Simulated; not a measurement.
# SrZn₂As₂: crystal structure

SrZn₂As₂ in the trigonal space group P3̄m1; a = 4.182 Å and c = 7.185 Å. Cell and atoms were relaxed with PBEsol.

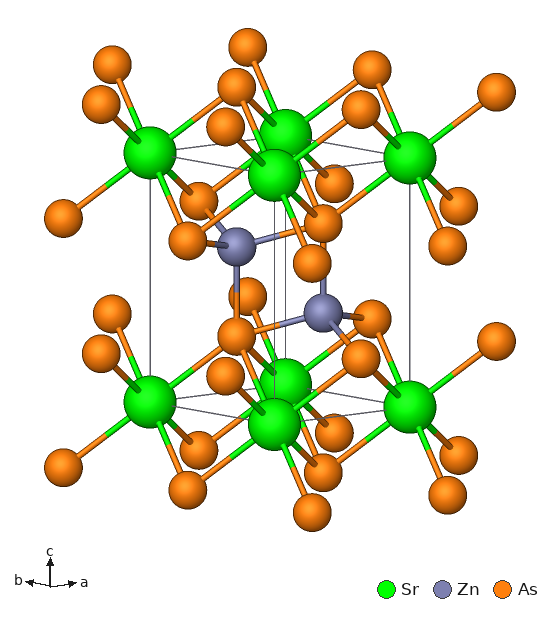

The frame is the conventional cell. Atoms beyond the cell are drawn where they complete the neighbours of those inside.

**By how many As atoms is Sr surrounded, and in which shape?** Six As, at the corners of an octahedron, 3.10 Å away.

**How many As atoms surround each Zn, and how are they arranged?** Four As, at the corners of a tetrahedron, 2.52–2.58 Å away.

Measured cost: 47 s on 4 threads of Arm Neoverse V2, shared host (cell relaxation, PBEsol, SrZn2As2, 5 atoms, k-mesh 12×12×6, cutoff 420 eV).
